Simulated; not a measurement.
**C₂H₄BrFO: molecular dynamics (part 1 of 2)**

- system: C₂H₄BrFO, SMILES COC(F)Br
- method: RKS r2SCAN/def2-SVP

The geometry comes from this level: PBE0-D4/def2-TZVP.

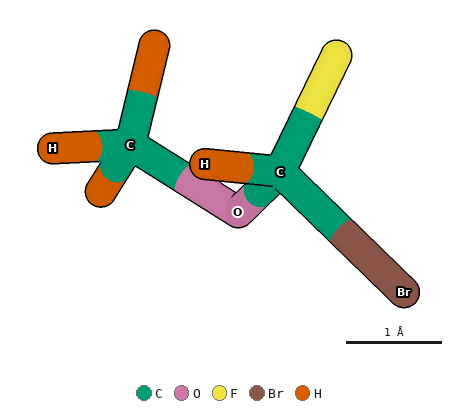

The starting structure (stick view, seen at a tilt). Bond lengths as drawn: Br–C 1.94 Å, C–F 1.36 Å, C–H 1.09 to 1.10 Å and C–O 1.35 to 1.42 Å.

## The input
```yaml
crystal:
  periodic: [false, false, false]
  atoms:
    - {symbol: C, position_ang: [-0.148328, -1.054196, -0.657459]}
    - {symbol: O, position_ang: [0.652461, 0.093475, -0.403068]}
    - {symbol: C, position_ang: [0.156327, 0.886656, 0.568406]}
    - {symbol: F, position_ang: [-0.959352, 1.544682, 0.148897]}
    - {symbol: Br, position_ang: [1.507095, 2.193858, 1.034301]}
    - {symbol: H, position_ang: [-1.118813, -0.771596, -1.071370]}
    - {symbol: H, position_ang: [0.399289, -1.652789, -1.381898]}
    - {symbol: H, position_ang: [-0.293858, -1.635496, 0.259849]}
    - {symbol: H, position_ang: [-0.106421, 0.349006, 1.485241]}
basis:
  gaussian: {orbitals: def2-SVP}
hamiltonian: {xc: {name: r2SCAN}}
md: {timestep: 1 fs, n_steps: 50, ensemble: nve, temperature: 500, initial_velocities: maxwell_boltzmann, seed: 60}
```

Hardware: 4 threads of AMD EPYC, 23 GiB of memory available, shared host.

Run as:
```bash
dft run in.yaml --threads 4 --pin off --events-out ev --progress --plain --max-ram 10444MiB
```

## Output
```
Functional definition: r2SCAN
  name "r2SCAN"
  cite "Furness, Kaplan, Ning, Perdew & Sun, J. Phys. Chem. Lett. 11, 8208 (2020) doi:10.1021/acs.jpclett.0c02405"
  cite "Furness, Kaplan, Ning, Perdew & Sun, J. Phys. Chem. Lett. 11, 9248 (2020) doi:10.1021/acs.jpclett.0c03077"
  parent r2scan
  parameter k0 = 0.174
  parameter k1 = 0.065
  parameter a1 = 4.9479
  exchange = r2scan_x(k0 = k0, k1 = k1, a1 = a1)
  correlation = r2scan_c
1184 factors; their error is unknown
mean field evaluation 1: about -76927.9516 eV, gradient 4.2e1 eV
mean field evaluation 2: about -76924.3939 eV, gradient 5.9e1 eV
mean field evaluation 4: about -76931.5983 eV, gradient 3.2e0 eV
mean field evaluation 8: about -76931.5306 eV, gradient 1.9e-1 eV
mean field evaluation 16: about -76931.5307 eV, gradient 3.4e-5 eV
mean field -76931.53068472 eV, -2827.1816065992 hartree, gradient 3.4e-5 eV, S^2 0.000000; 0 other end points of the search recorded, 0 dependent functions left out
the calculation of the forces begins
reference -76931.53069240 eV, -2827.1816068812 hartree; 34, 34 occupied and 74, 74 virtual orbitals, 1184 factors
md step     0: t =     0.00 fs  T =   500.0 K  F+E_penalty+E_count = -76931.53068472 eV  E_kin = 0.452410 eV  conserved = -76931.07827473 eV  (27 SCF iters)
these checks for a lower state are left out or cut short: starts, cluster_reference, orbital_swaps, neighbouring_geometries, increment
1184 factors; their error is unknown
mean field -76931.49369350 eV, -2827.1802471969 hartree, gradient 1.7e-5 eV, S^2 0.000000; 0 other end points of the search recorded, 0 dependent functions left out
the calculation of the forces begins
reference -76931.49370119 eV, -2827.1802474794 hartree; 34, 34 occupied and 74, 74 virtual orbitals, 1184 factors
md step     1: t =     1.00 fs  T =   461.7 K  F+E_penalty+E_count = -76931.49369350 eV  E_kin = 0.417800 eV  conserved = -76931.07589327 eV  (30 SCF iters)
[... from here on the SCF iterations and repeated set-up lines of each step are left out, up to the last step ...]
md step     2: t =     2.00 fs  T =   395.7 K  F+E_penalty+E_count = -76931.42946163 eV  E_kin = 0.358052 eV  conserved = -76931.07140984 eV  (30 SCF iters)
md step     3: t =     3.00 fs  T =   363.6 K  F+E_penalty+E_count = -76931.40102774 eV  E_kin = 0.329032 eV  conserved = -76931.07199603 eV  (30 SCF iters)
md step     4: t =     4.00 fs  T =   361.8 K  F+E_penalty+E_count = -76931.40251779 eV  E_kin = 0.327352 eV  conserved = -76931.07516574 eV  (30 SCF iters)
md step     5: t =     5.00 fs  T =   345.5 K  F+E_penalty+E_count = -76931.38808159 eV  E_kin = 0.312594 eV  conserved = -76931.07548711 eV  (30 SCF iters)
md step     6: t =     6.00 fs  T =   303.4 K  F+E_penalty+E_count = -76931.34819986 eV  E_kin = 0.274555 eV  conserved = -76931.07364452 eV  (30 SCF iters)
md step     7: t =     7.00 fs  T =   261.8 K  F+E_penalty+E_count = -76931.30855574 eV  E_kin = 0.236900 eV  conserved = -76931.07165554 eV  (30 SCF iters)
md step     8: t =     8.00 fs  T =   253.2 K  F+E_penalty+E_count = -76931.29989190 eV  E_kin = 0.229118 eV  conserved = -76931.07077347 eV  (31 SCF iters)
md step     9: t =     9.00 fs  T =   290.6 K  F+E_penalty+E_count = -76931.33517873 eV  E_kin = 0.262985 eV  conserved = -76931.07219330 eV  (30 SCF iters)
md step    10: t =    10.00 fs  T =   349.5 K  F+E_penalty+E_count = -76931.39186972 eV  E_kin = 0.316257 eV  conserved = -76931.07561241 eV  (30 SCF iters)
md step    11: t =    11.00 fs  T =   378.0 K  F+E_penalty+E_count = -76931.41979293 eV  E_kin = 0.342027 eV  conserved = -76931.07776617 eV  (30 SCF iters)
md step    12: t =    12.00 fs  T =   349.3 K  F+E_penalty+E_count = -76931.39120404 eV  E_kin = 0.316010 eV  conserved = -76931.07519453 eV  (30 SCF iters)
md step    13: t =    13.00 fs  T =   303.3 K  F+E_penalty+E_count = -76931.34566518 eV  E_kin = 0.274440 eV  conserved = -76931.07122554 eV  (30 SCF iters)
md step    14: t =    14.00 fs  T =   293.5 K  F+E_penalty+E_count = -76931.33822774 eV  E_kin = 0.265543 eV  conserved = -76931.07268469 eV  (30 SCF iters)
md step    15: t =    15.00 fs  T =   302.7 K  F+E_penalty+E_count = -76931.35008997 eV  E_kin = 0.273894 eV  conserved = -76931.07619555 eV  (30 SCF iters)
md step    16: t =    16.00 fs  T =   280.6 K  F+E_penalty+E_count = -76931.33008743 eV  E_kin = 0.253864 eV  conserved = -76931.07622383 eV  (30 SCF iters)
md step    17: t =    17.00 fs  T =   220.7 K  F+E_penalty+E_count = -76931.27343938 eV  E_kin = 0.199682 eV  conserved = -76931.07375724 eV  (30 SCF iters)
md step    18: t =    18.00 fs  T =   159.2 K  F+E_penalty+E_count = -76931.21541536 eV  E_kin = 0.144004 eV  conserved = -76931.07141180 eV  (28 SCF iters)
md step    19: t =    19.00 fs  T =   133.7 K  F+E_penalty+E_count = -76931.19184656 eV  E_kin = 0.120973 eV  conserved = -76931.07087387 eV  (31 SCF iters)
md step    20: t =    20.00 fs  T =   152.5 K  F+E_penalty+E_count = -76931.21075526 eV  E_kin = 0.138003 eV  conserved = -76931.07275257 eV  (31 SCF iters)
md step    21: t =    21.00 fs  T =   185.1 K  F+E_penalty+E_count = -76931.24333804 eV  E_kin = 0.167480 eV  conserved = -76931.07585790 eV  (31 SCF iters)
md step    22: t =    22.00 fs  T =   185.8 K  F+E_penalty+E_count = -76931.24489695 eV  E_kin = 0.168101 eV  conserved = -76931.07679594 eV  (30 SCF iters)
md step    23: t =    23.00 fs  T =   147.0 K  F+E_penalty+E_count = -76931.20622217 eV  E_kin = 0.132978 eV  conserved = -76931.07324390 eV  (31 SCF iters)
md step    24: t =    24.00 fs  T =   121.1 K  F+E_penalty+E_count = -76931.17996031 eV  E_kin = 0.109570 eV  conserved = -76931.07039026 eV  (31 SCF iters)
md step    25: t =    25.00 fs  T =   145.5 K  F+E_penalty+E_count = -76931.20510717 eV  E_kin = 0.131639 eV  conserved = -76931.07346854 eV  (31 SCF iters)
md step    26: t =    26.00 fs  T =   180.3 K  F+E_penalty+E_count = -76931.23974063 eV  E_kin = 0.163106 eV  conserved = -76931.07663437 eV  (31 SCF iters)
md step    27: t =    27.00 fs  T =   176.8 K  F+E_penalty+E_count = -76931.23566938 eV  E_kin = 0.160014 eV  conserved = -76931.07565554 eV  (30 SCF iters)
md step    28: t =    28.00 fs  T =   143.0 K  F+E_penalty+E_count = -76931.20242503 eV  E_kin = 0.129410 eV  conserved = -76931.07301464 eV  (30 SCF iters)
md step    29: t =    29.00 fs  T =   117.7 K  F+E_penalty+E_count = -76931.17801866 eV  E_kin = 0.106534 eV  conserved = -76931.07148500 eV  (31 SCF iters)
md step    30: t =    30.00 fs  T =   126.5 K  F+E_penalty+E_count = -76931.18628355 eV  E_kin = 0.114475 eV  conserved = -76931.07180850 eV  (30 SCF iters)
md step    31: t =    31.00 fs  T =   164.2 K  F+E_penalty+E_count = -76931.22229244 eV  E_kin = 0.148565 eV  conserved = -76931.07372748 eV  (30 SCF iters)
md step    32: t =    32.00 fs  T =   199.1 K  F+E_penalty+E_count = -76931.25633821 eV  E_kin = 0.180128 eV  conserved = -76931.07621013 eV  (30 SCF iters)
md step    33: t =    33.00 fs  T =   195.7 K  F+E_penalty+E_count = -76931.25347441 eV  E_kin = 0.177078 eV  conserved = -76931.07639615 eV  (30 SCF iters)
md step    34: t =    34.00 fs  T =   158.3 K  F+E_penalty+E_count = -76931.21592648 eV  E_kin = 0.143189 eV  conserved = -76931.07273737 eV  (30 SCF iters)
md step    35: t =    35.00 fs  T =   139.6 K  F+E_penalty+E_count = -76931.19715974 eV  E_kin = 0.126356 eV  conserved = -76931.07080379 eV  (31 SCF iters)
md step    36: t =    36.00 fs  T =   165.0 K  F+E_penalty+E_count = -76931.22347058 eV  E_kin = 0.149309 eV  conserved = -76931.07416130 eV  (30 SCF iters)
md step    37: t =    37.00 fs  T =   190.9 K  F+E_penalty+E_count = -76931.24912325 eV  E_kin = 0.172720 eV  conserved = -76931.07640360 eV  (28 SCF iters)
md step    38: t =    38.00 fs  T =   181.7 K  F+E_penalty+E_count = -76931.23909241 eV  E_kin = 0.164366 eV  conserved = -76931.07472655 eV  (30 SCF iters)
md step    39: t =    39.00 fs  T =   156.2 K  F+E_penalty+E_count = -76931.21371688 eV  E_kin = 0.141336 eV  conserved = -76931.07238056 eV  (30 SCF iters)
md step    40: t =    40.00 fs  T =   150.1 K  F+E_penalty+E_count = -76931.20741459 eV  E_kin = 0.135847 eV  conserved = -76931.07156749 eV  (30 SCF iters)
md step    41: t =    41.00 fs  T =   178.6 K  F+E_penalty+E_count = -76931.23372332 eV  E_kin = 0.161564 eV  conserved = -76931.07215919 eV  (30 SCF iters)
md step    42: t =    42.00 fs  T =   231.3 K  F+E_penalty+E_count = -76931.28321925 eV  E_kin = 0.209284 eV  conserved = -76931.07393518 eV  (30 SCF iters)
md step    43: t =    43.00 fs  T =   278.7 K  F+E_penalty+E_count = -76931.32825086 eV  E_kin = 0.252142 eV  conserved = -76931.07610844 eV  (30 SCF iters)
md step    44: t =    44.00 fs  T =   290.6 K  F+E_penalty+E_count = -76931.33885213 eV  E_kin = 0.262906 eV  conserved = -76931.07594595 eV  (30 SCF iters)
md step    45: t =    45.00 fs  T =   274.7 K  F+E_penalty+E_count = -76931.32132232 eV  E_kin = 0.248596 eV  conserved = -76931.07272644 eV  (30 SCF iters)
md step    46: t =    46.00 fs  T =   275.5 K  F+E_penalty+E_count = -76931.32126560 eV  E_kin = 0.249307 eV  conserved = -76931.07195815 eV  (30 SCF iters)
md step    47: t =    47.00 fs  T =   302.6 K  F+E_penalty+E_count = -76931.34890356 eV  E_kin = 0.273765 eV  conserved = -76931.07513878 eV  (30 SCF iters)
md step    48: t =    48.00 fs  T =   314.6 K  F+E_penalty+E_count = -76931.36077358 eV  E_kin = 0.284614 eV  conserved = -76931.07615931 eV  (30 SCF iters)
md step    49: t =    49.00 fs  T =   292.7 K  F+E_penalty+E_count = -76931.33900941 eV  E_kin = 0.264856 eV  conserved = -76931.07415337 eV  (30 SCF iters)
these checks for a lower state are left out or cut short: starts, cluster_reference, orbital_swaps, neighbouring_geometries, increment
1184 factors; their error is unknown
mean field -76931.30943337 eV, -2827.1734757619 hartree, gradient 2.2e-5 eV, S^2 0.000000; 0 other end points of the search recorded, 0 dependent functions left out
the calculation of the forces begins
reference -76931.30944138 eV, -2827.1734760563 hartree; 34, 34 occupied and 74, 74 virtual orbitals, 1184 factors
1184 factors; their error is unknown
mean field evaluation 416: about -76931.3094 eV, gradient 1.2e-4 eV
mean field -76931.30943337 eV, -2827.1734757619 hartree, gradient 2.2e-5 eV, S^2 0.000000; 1 other end points of the search recorded, 0 dependent functions left out
the calculation of the forces begins
reference -76931.30944138 eV, -2827.1734760563 hartree; 34, 34 occupied and 74, 74 virtual orbitals, 1184 factors
md step    50: t =    50.00 fs  T =   261.9 K  F+E_penalty+E_count = -76931.30943337 eV  E_kin = 0.236961 eV  conserved = -76931.07247240 eV  (28 SCF iters)
```

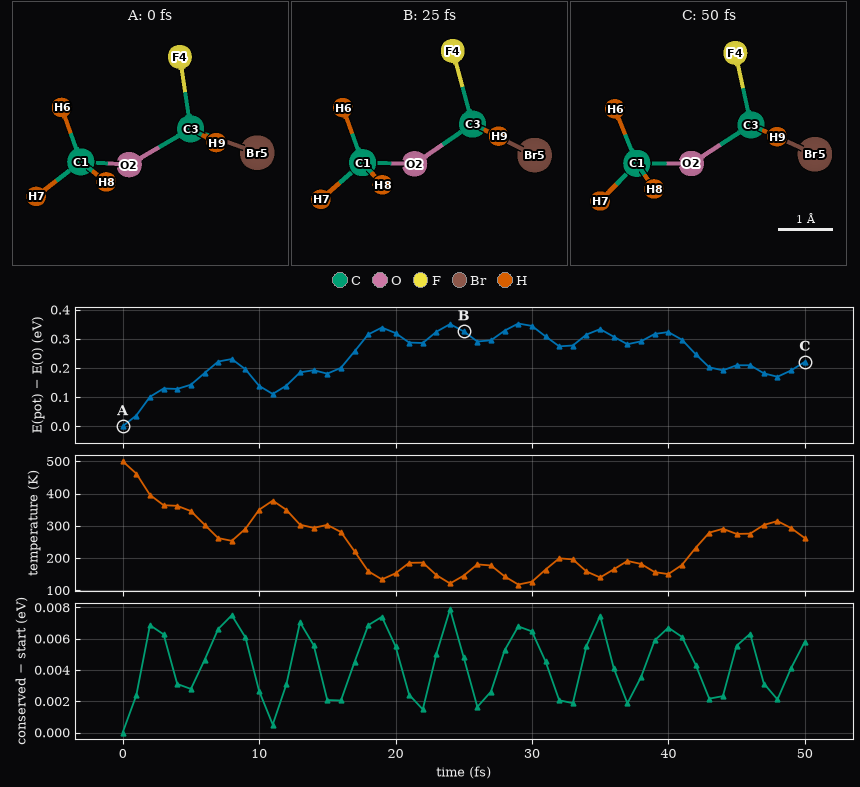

Frames of the molecular dynamics (ball-and-stick, seen at a tilt) above the curves, on which the letters mark them. The trajectory kept here has 51 frames over 50 fs. The temperature starts at 500 K, ranges from 118 to 500 K and averages 204 K over the second half. The potential energy ends 0.221 eV above its first value. The conserved quantity stays within 0.0079 eV. After an unweighted best fit of the last frame on the first, the root-mean-square displacement is 0.12 Å, and H8 has moved furthest (0.20 Å).

```
Total energy: -76931.30944138 eV, -2827.1734760563 hartree
Atom 0 at    -0.103244    -1.064199    -0.709175 Å, force     0.157014    -0.058493     1.318003 eV/Å
Atom 1 at     0.624073     0.112755    -0.319320 Å, force    -0.057858    -0.284112     0.306289 eV/Å
Atom 2 at     0.073051     0.914899     0.616008 Å, force    -0.070689    -0.263937    -0.578683 eV/Å
Atom 3 at    -1.059745     1.521491     0.117963 Å, force     0.636049     0.135259     0.358367 eV/Å
Atom 4 at     1.539499     2.192790     1.028073 Å, force    -0.713456    -0.032393     0.107632 eV/Å
Atom 5 at    -1.030802    -0.746516    -1.214089 Å, force    -0.057212    -0.449577     0.125400 eV/Å
Atom 6 at     0.612403    -1.506943    -1.373983 Å, force     0.131538    -0.622763    -0.951946 eV/Å
Atom 7 at    -0.242739    -1.844021     0.138247 Å, force    -0.142993     1.369938    -0.852034 eV/Å
Atom 8 at    -0.229520     0.385051     1.538120 Å, force     0.117608     0.206078     0.166972 eV/Å
Dipole moment:    -0.207767    -0.587521     0.008576 e Å
```

## Trajectory as extended XYZ (Å, eV, eV/Å), 23 of the 51 frames kept, from step=0 to step=50
```
9
Properties=species:S:1:pos:R:3:forces:R:3 step=0 time_fs=0.0 energy=-76931.53069 temperature=500.0
C    -0.1483   -1.0542   -0.6575    0.1586   0.1753   0.0121
O     0.6525    0.0935   -0.4031    0.1315   0.0125  -0.0487
C     0.1563    0.8867    0.5684   -0.0376   0.0797  -0.2524
F    -0.9594    1.5447    0.1489   -0.1491   0.0474  -0.0606
Br    1.5071    2.1939    1.0343    0.2117   0.1866   0.0742
H    -1.1188   -0.7716   -1.0714   -0.3026   0.0796  -0.1140
H     0.3993   -1.6528   -1.3819    0.1301  -0.1975  -0.2134
H    -0.2939   -1.6355    0.2598   -0.0622  -0.1850   0.2567
H    -0.1064    0.3490    1.4852   -0.0804  -0.1985   0.3462
9
Properties=species:S:1:pos:R:3:forces:R:3 step=2 time_fs=2.0 energy=-76931.42946 temperature=395.7
C    -0.1392   -1.0434   -0.6585    0.7567   0.5959  -1.6482
O     0.6536    0.1020   -0.3915    0.3857   0.1321  -0.2071
C     0.1379    0.8958    0.5636    0.2493  -0.3984   0.8435
F    -0.9715    1.5340    0.1461   -0.4545   0.3275  -0.2924
Br    1.5104    2.1904    1.0329    0.1365   0.2773   0.0529
H    -1.1105   -0.7216   -1.0373   -0.3142  -0.2168  -0.3336
H     0.4296   -1.6860   -1.3701   -0.4381   0.5055   0.1543
H    -0.2516   -1.5824    0.2312   -0.4598  -1.2664   1.8731
H    -0.1280    0.3768    1.5226    0.1384   0.0434  -0.4425
9
Properties=species:S:1:pos:R:3:forces:R:3 step=5 time_fs=5.0 energy=-76931.38808 temperature=345.5
C    -0.1219   -1.0246   -0.6677   -0.2312  -0.4263   1.0060
O     0.6572    0.1153   -0.3752    0.5540   0.1331  -0.4343
C     0.1122    0.9071    0.5618    0.8169  -0.4719   1.3576
F    -0.9917    1.5195    0.1406   -0.7744   0.6354  -0.5407
Br    1.5155    2.1856    1.0308    0.0106   0.3921   0.0471
H    -1.1151   -0.6665   -1.0092    0.2064  -0.6768  -0.2922
H     0.4438   -1.6984   -1.3436   -0.3868   0.5938  -0.1252
H    -0.2197   -1.5797    0.2973   -0.3880  -0.0846  -0.3828
H    -0.1498    0.4207    1.5446    0.1927  -0.0947  -0.6355
```

Timing: the run behind this (9 atoms in its input) needed 73 s on 4 threads of AMD EPYC 7B13. The machine was shared with other jobs. The program was a development build.
